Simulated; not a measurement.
# PbI₂: from ε₂ to the dielectric constant ε∞

PbI₂ (space group P3̄m1, No. 164), with a = 4.555 Å and c = 6.977 Å. The program computed the response with PBE, from independent transitions between the bands, on a mesh of 9 × 9 × 5 k-points, with Gaussian lines of 0.25 eV full width. The field points across the optic axis.

By the Kramers–Kronig relation, ε₂ at all energies fixes ε₁ at zero, which with the ions held still is ε∞.

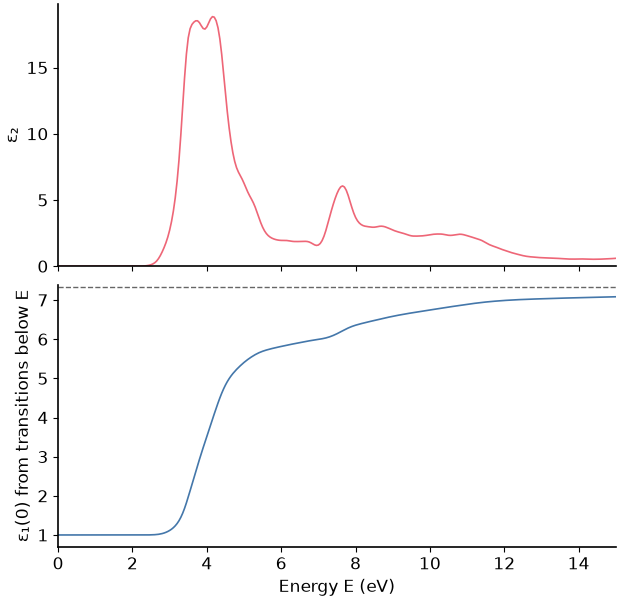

The lower curve adds up the transitions by ε₁(0) = 1 + (2/π) ∫ ε₂(E)/E dE, from zero to the energy on the axis. The dashed line marks where the run's own curve of ε₁ starts, 7.33. Half of what exceeds 1 is reached at 4.2 eV; transitions above 8 eV add 0.97. The integral ends at 7.08, so a small part comes from transitions beyond the plot. Weighted with E instead of 1/E, the same integral counts electrons: up to 15 eV it comes to 16.8 electrons for each PbI₂.

Without local fields ε∞ as a rule comes out larger than with them. Excitons are missing, so measured absorption is stronger near its onset. PBE as a rule gives too small a gap, while the missing spin–orbit coupling, sizeable for Pb and I, as a rule widens it.

Cost of the run (SCF and optical response, PBE, PbI2, 3 atoms, k-mesh 6×6×4, cutoff 420 eV, dense mesh 9×9×5): 60 s of wall time on 4 threads of Arm Neoverse V1, shared host.
